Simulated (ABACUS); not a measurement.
## RbCl: single-point calculation at one volume of an equation of state (part 1 of 2)

System: RbCl (Pm-3m, 2 atoms in the cell).
Method: Kohn-Sham DFT of a periodic cell, PBE, PseudoDojo NC SR 0.4.1 PBE standard, no spin polarisation (ABACUS 3.10.1).

The structure derives from a Materials Project entry. It belongs to a series of runs on one base structure; here: volume scaled by 0.96.

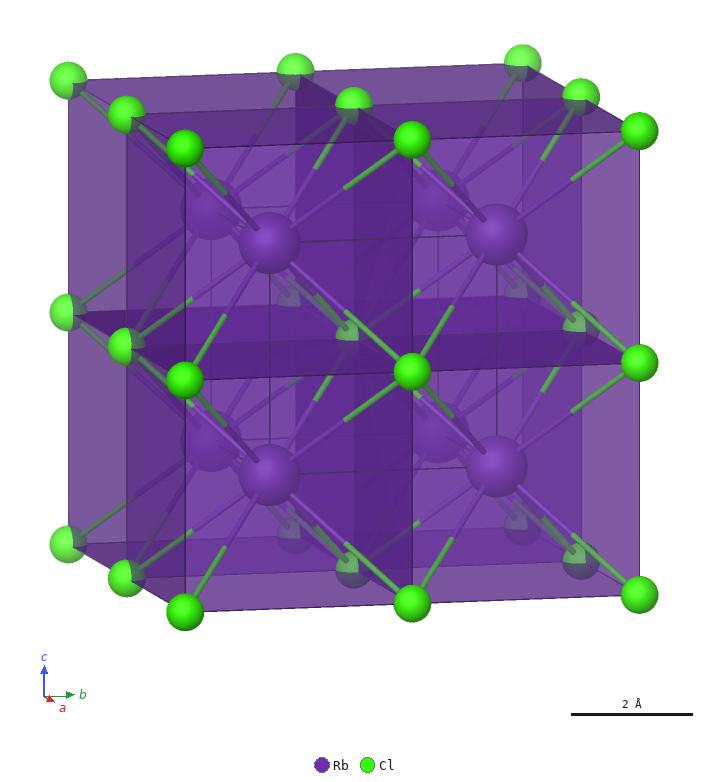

Fig. 1: The structure (polyhedral view of the cell of the calculation, seen slightly off an axis; polyhedra are completed across the faces of the cell).

**The input**
```
INPUT_PARAMETERS
suffix              RbCl
calculation         scf
basis_type          lcao
pseudo_dir          ./
orbital_dir         ./
symmetry            1
dft_functional      pbe
ecutwfc             100
pseudo_rcut         10
nspin               1
nbands              12
ks_solver           genelpa
smearing_method     fd
smearing_sigma      0.00367493
scf_thr             1e-07
scf_nmax            100
mixing_type         broyden
mixing_beta         0.7
cal_force           1
cal_stress          1
out_mul             1
```

**File STRU**
```
ATOMIC_SPECIES
Rb 85.4678 Rb.upf
Cl 35.4500 Cl.upf

NUMERICAL_ORBITAL
Rb_confined-atom_10au_3s2p1d.orb
Cl_confined-atom_7au_2s2p1d.orb

LATTICE_CONSTANT
1.8897261246

LATTICE_VECTORS
3.8827751984 0.0000000000 0.0000000000
0.0000000000 3.8827751984 0.0000000000
0.0000000000 0.0000000000 3.8827751984

ATOMIC_POSITIONS
Direct

Rb
0.0
1
0.0000000000 0.0000000000 0.0000000000 1 1 1

Cl
0.0
1
0.5000000000 0.5000000000 0.5000000000 1 1 1
```

**File KPT**
```
K_POINTS
0
Gamma
7 7 7 0 0 0
```

Run on 4 threads of INTEL XEON PLATINUM @ 2.30GHz (Emerald Rapids), 24 GiB of memory available, shared host.

Command:
```bash
OMP_NUM_THREADS=1 mpirun -np 4 abacus > log
```

**Log**
```
ABACUS v3.10.1

               Atomic-orbital Based Ab-initio Computation at UStc

 ------------------------------------------------------------------------------------

 READING GENERAL INFORMATION
                           global_out_dir = OUT.RbCl/
                           global_in_card = INPUT
                               pseudo_dir = ./
                              orbital_dir = ./
                                    DSIZE = 4
                                    GSIZE = 1

 READING UNITCELL INFORMATION
                                    ntype = 2
                  lattice constant (Bohr) = 1.88973
              lattice constant (Angstrom) = 1

 READING ATOM TYPE 1
                               atom label = Rb
                      L=0, number of zeta = 3
                      L=1, number of zeta = 2
                      L=2, number of zeta = 1
             number of atom for this type = 1

 READING ATOM TYPE 2
                               atom label = Cl
                      L=0, number of zeta = 2
                      L=1, number of zeta = 2
                      L=2, number of zeta = 1
             number of atom for this type = 1

                        TOTAL ATOM NUMBER = 2
DIRECT COORDINATES
    atom                   x                   y                   z     mag                  vx                  vy                  vz
taud_Rb1            0.0000000000        0.0000000000        0.0000000000  0.0000        0.0000000000        0.0000000000        0.0000000000
taud_Cl1            0.5000000000        0.5000000000        0.5000000000  0.0000        0.0000000000        0.0000000000        0.0000000000

                          Volume (Bohr^3) = 395.024
                             Volume (A^3) = 58.5364

 Lattice vectors: (Cartesian coordinate: in unit of a_0)
             +3.88278                  +0                  +0
                   +0            +3.88278                  +0
                   +0                  +0            +3.88278
 Reciprocal vectors: (Cartesian coordinate: in unit of 2 pi/a_0)
            +0.257548                  -0                  +0
                   -0           +0.257548                  -0
                   +0                  -0           +0.257548
 The esolver type has been set to : ksdft_lcao

                PAO radial cut off (Bohr) = 10

 Read in pseudopotential file is Rb.upf
                     pseudopotential type = NC
          exchange-correlation functional = PBE
                 nonlocal core correction = 1
                        valence electrons = 9
                                     lmax = 2
                           number of zeta = 3
                     number of projectors = 6
                           L of projector = 0
                           L of projector = 0
                           L of projector = 1
                           L of projector = 1
                           L of projector = 2
                           L of projector = 2
                PAO radial cut off (Bohr) = 10

 Read in pseudopotential file is Cl.upf
                     pseudopotential type = NC
          exchange-correlation functional = PBE
                 nonlocal core correction = 1
                        valence electrons = 7
                                     lmax = 2
                           number of zeta = 2
                     number of projectors = 6
                           L of projector = 0
                           L of projector = 0
                           L of projector = 1
                           L of projector = 1
                           L of projector = 2
                           L of projector = 2
     initial pseudo atomic orbital number = 9

 SETUP THE ELECTRONS NUMBER
            electron number of element Rb = 9
      total electron number of element Rb = 9
            electron number of element Cl = 7
      total electron number of element Cl = 7
            AUTOSET number of electrons:  = 16
                           occupied bands = 8
                                   NLOCAL = 27
                                   NBANDS = 12
                                   NBANDS = 12
                                   NLOCAL = 27

%%%%%%%%%%%%%%%%%%%%%%%%%%%%%%%%%%%%%%%%%%%%%%%%%%%%%%%%%%%%%%%%%%%%%%%%%%%%%%%%%%%%%%%%%%%%%%%%%%%%%%%%%%
 Warning: the number of valence electrons in pseudopotential > 1 for Rb: [Kr] 5s1
 Pseudopotentials with additional electrons can yield (more) accurate outcomes, but may be less efficient.
 If you're confident that your chosen pseudopotential is appropriate, you can safely ignore this warning.
%%%%%%%%%%%%%%%%%%%%%%%%%%%%%%%%%%%%%%%%%%%%%%%%%%%%%%%%%%%%%%%%%%%%%%%%%%%%%%%%%%%%%%%%%%%%%%%%%%%%%%%%%%

 SETUP THE PLANE WAVE BASIS
 energy cutoff for charge/potential (unit:Ry) = 400
            fft grid for charge/potential = [ 48, 48, 48 ]
                        fft grid division = [ 4, 4, 4 ]
        big fft grid for charge/potential = [ 12, 12, 12 ]
                                     nbxx = 432
                                     nrxx = 27648

 SETUP PLANE WAVES FOR CHARGE/POTENTIAL
                    number of plane waves = 53355
                         number of sticks = 1725

 PARALLEL PW FOR CHARGE/POTENTIAL
     PROC   COLUMNS(POT)             PW
        1            431          13339
        2            431          13339
        3            431          13339
        4            432          13338
 --------------- sum -------------------
        4           1725          53355
                            number of |g| = 452
                                  max |g| = 36.1503
                                  min |g| = 0

----------- Double Check Mixing Parameters Begin ------------
mixing_type: broyden
mixing_beta: 0.7
mixing_gg0: 1
mixing_gg0_min: 0.1
mixing_ndim: 8
----------- Double Check Mixing Parameters End ------------

 LATTICE VECTORS: (CARTESIAN COORDINATE: IN UNIT OF A0)
             +3.88278                  +0                  +0
                   +0            +3.88278                  +0
                   +0                  +0            +3.88278
                       right hand lattice = 1
                                   NORM_A = 3.88278
                                   NORM_B = 3.88278
                                   NORM_C = 3.88278
                           ALPHA (DEGREE) = 90
                           BETA  (DEGREE) = 90
                           GAMMA (DEGREE) = 90

 The lattice vectors have been changed (STRU_SIMPLE.cif)

(for optimal symmetric configuration:)
                             BRAVAIS TYPE = 1
                     BRAVAIS LATTICE NAME = 01. Cubic P (simple)
                                    ibrav = 1
                                    IBRAV = 1
                                  BRAVAIS = SIMPLE CUBIC
                       LATTICE CONSTANT A = 3.88278
Original cell was already a primitive cell.
                        ROTATION MATRICES = 48
              PURE POINT GROUP OPERATIONS = 48
                   SPACE GROUP OPERATIONS = 48
                              POINT GROUP = O_h
               POINT GROUP IN SPACE GROUP = O_h

 SETUP K-POINTS
                                    nspin = 1
                   Input type of k points = Monkhorst-Pack(Gamma)
                                   nkstot = 343
                       right hand lattice = 1
(for reciprocal lattice: )
                             BRAVAIS TYPE = 1
                     BRAVAIS LATTICE NAME = 01. Cubic P (simple)
                                    ibrav = 1
                       right hand lattice = 1
(for k-lattice: )
                             BRAVAIS TYPE = 1
                     BRAVAIS LATTICE NAME = 01. Cubic P (simple)
                                    ibrav = 1
                       right hand lattice = 1
                        ROTATION MATRICES = 48
                               nkstot_ibz = 20
K-POINTS REDUCTION ACCORDING TO SYMMETRY
     IBZ    DIRECT_X    DIRECT_Y    DIRECT_Z  WEIGHT  ibz2bz
       1  0.00000000  0.00000000  0.00000000  0.0029       0
       2  0.14285714  0.00000000  0.00000000  0.0175       1
       3  0.28571429  0.00000000  0.00000000  0.0175       2
       4  0.42857143  0.00000000  0.00000000  0.0175       3
       5  0.14285714  0.14285714  0.00000000  0.0350       8
       6  0.28571429  0.14285714  0.00000000  0.0700       9
       7  0.42857143  0.14285714  0.00000000  0.0700      10
       8  0.28571429  0.28571429  0.00000000  0.0350      16
       9  0.42857143  0.28571429  0.00000000  0.0700      17
      10  0.42857143  0.42857143  0.00000000  0.0350      24
      11  0.14285714  0.14285714  0.14285714  0.0233      57
      12  0.28571429  0.14285714  0.14285714  0.0700      58
      13  0.14285714  0.14285714  0.42857143  0.0700      59
      14  0.28571429  0.14285714  0.28571429  0.0700      65
      15  0.42857143  0.28571429  0.14285714  0.1399      66
      16  0.42857143  0.42857143  0.14285714  0.0700      73
      17  0.28571429  0.28571429  0.28571429  0.0233     114
      18  0.42857143  0.28571429  0.28571429  0.0700     115
      19  0.42857143  0.28571429  0.42857143  0.0700     122
      20  0.42857143  0.42857143  0.42857143  0.0233     171

                               nkstot now = 20
[... K-POINTS DIRECT COORDINATES: 20 rows ...]

           k-point number in this process = 20
       minimum distributed K point number = 20
[... stars of the k points ...]

[... K-POINTS CARTESIAN COORDINATES: 20 rows ...]

[... K-POINTS DIRECT COORDINATES: 20 rows ...]

 SETUP PLANE WAVES FOR WAVE FUNCTIONS
     energy cutoff for wavefunc (unit:Ry) = 100
              fft grid for wave functions = [ 48, 48, 48 ]
                    number of plane waves = 8121
                         number of sticks = 489

 PARALLEL PW FOR WAVE FUNCTIONS
     PROC   COLUMNS(POT)             PW
        1            122           2030
        2            122           2030
        3            122           2030
        4            123           2031
 --------------- sum -------------------
        4            489           8121

 SET NONLOCAL PSEUDOPOTENTIAL PROJECTORS
 SET NONLOCAL PSEUDOPOTENTIAL PROJECTORS
 max number of nonlocal projetors among all species is 6

 -------------------------------------------
 SELF-CONSISTENT
 -------------------------------------------

 SETUP SEARCHING RADIUS FOR PROGRAM TO SEARCH ADJACENT ATOMS
                  longest orb rcut (Bohr) = 10
   longest nonlocal projector rcut (Bohr) = 1.94
                     search radius (Bohr) = 23.9
              searching radius is (Bohr)) = 23.9
         searching radius unit is (Bohr)) = 1.89
                         PeriodicBoundary = 1
                        Radius(unit:lat0) = 12.6
                                   glayer = [ 5, 5, 5 ]
                             glayer_minus = [ 4, 4, 4 ]

Find the coordinate range of the input atom(unit:lat0).
                                  min_tau = [ -15.5, -15.5, -15.5 ]
                                  max_tau = [ 17.5, 17.5, 17.5 ]
                                BoxNumber = [ 9, 9, 9 ]

 SETUP EXTENDED REAL SPACE GRID FOR GRID INTEGRATION
                          real space grid = [ 48, 48, 48 ]
                 big cell numbers in grid = [ 12, 12, 12 ]
             meshcell numbers in big cell = [ 4, 4, 4 ]
                        extended fft grid = [ 17, 17, 17 ]
                dimension of extened grid = [ 47, 47, 47 ]
                            UnitCellTotal = 125
              Atom number in sub-FFT-grid = 2
    Local orbitals number in sub-FFT-grid = 27
                                ParaV.nnr = 11662
                                 init_chg = atomic

 LCAO ALGORITHM --------------- ION=   1  ELEC=   1--------------------------------

 Density error is 0.0634203993781
----------------------------------------------------------
     Energy           Rydberg                 eV
----------------------------------------------------------
 E_KohnSham     -87.2048890714       -1186.4833848283
 E_Harris       -86.8591135167       -1181.7788670560
 E_Fermi        0.4213623076         5.7329283058
----------------------------------------------------------

 LCAO ALGORITHM --------------- ION=   1  ELEC=   2--------------------------------

 Density error is 0.0297186903422
----------------------------------------------------------
     Energy           Rydberg                 eV
----------------------------------------------------------
 E_KohnSham     -87.2228047277       -1186.7271398381
 E_Harris       -87.3664844211       -1188.6820023554
 E_Fermi        0.3986302294         5.4236425144
----------------------------------------------------------

 LCAO ALGORITHM --------------- ION=   1  ELEC=   3--------------------------------

 Density error is 0.0143608300537
----------------------------------------------------------
     Energy           Rydberg                 eV
```
